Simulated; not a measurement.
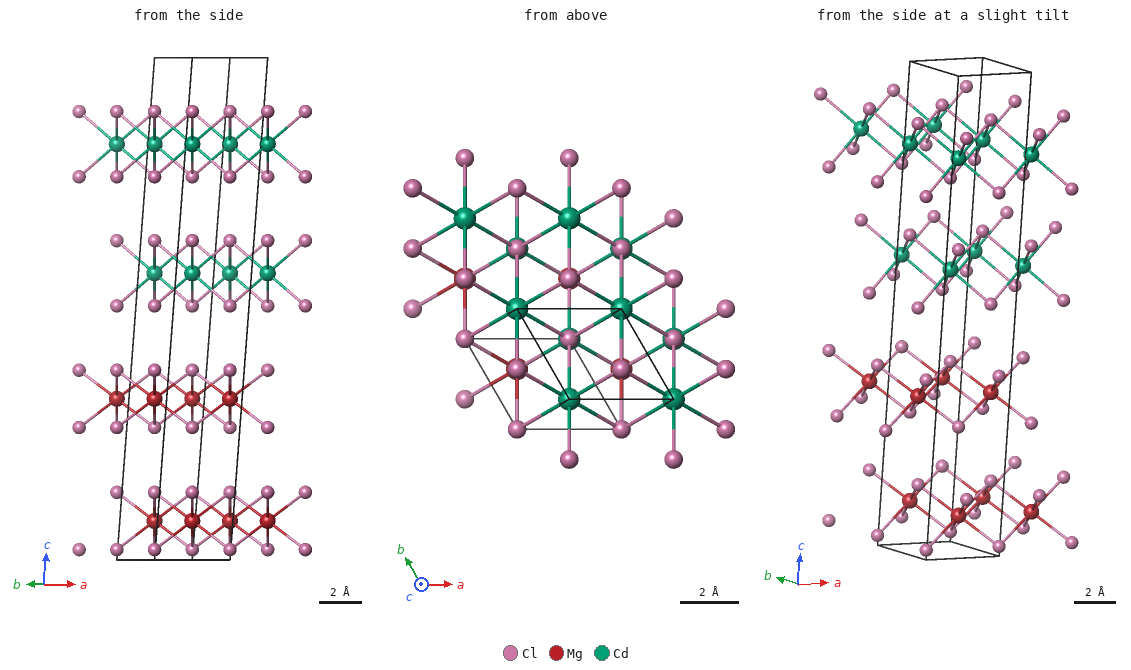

A ball-and-stick picture of a periodic stack of two materials, seen from the side, from above and from the side at a slight tilt; the box is the simulation cell in a reduced setting, and 2×2 cells are drawn in the plane (a layer on the cell's face shows at both ends).

Identify both sides of the interface and their planes.

Answer. MgCl2 (0 0 1) (R-3m, 6 atoms) and CdCl2 (0 0 1) (R-3m, 6 atoms).

Give the in-plane cell and the period of the stack.

Answer. The in-plane vectors are 3.62 and 3.62 Å long, those of MgCl2, to which CdCl2 is strained; the stack repeats after 24.1 Å.

The atoms and the stacking vector were relaxed with DFT PBE+D3(BJ), scalar-relativistic, plane waves, PAW, the in-plane cell held. The two parents, named as they started, are listed structures, not always the stable forms, and thin layers can change their stacking on relaxation.

Timing: the PBE+D3(BJ) cell relaxation behind this (12 atoms in its input) took 68 s of wall time on one thread (processor not recorded). The program was a development build.
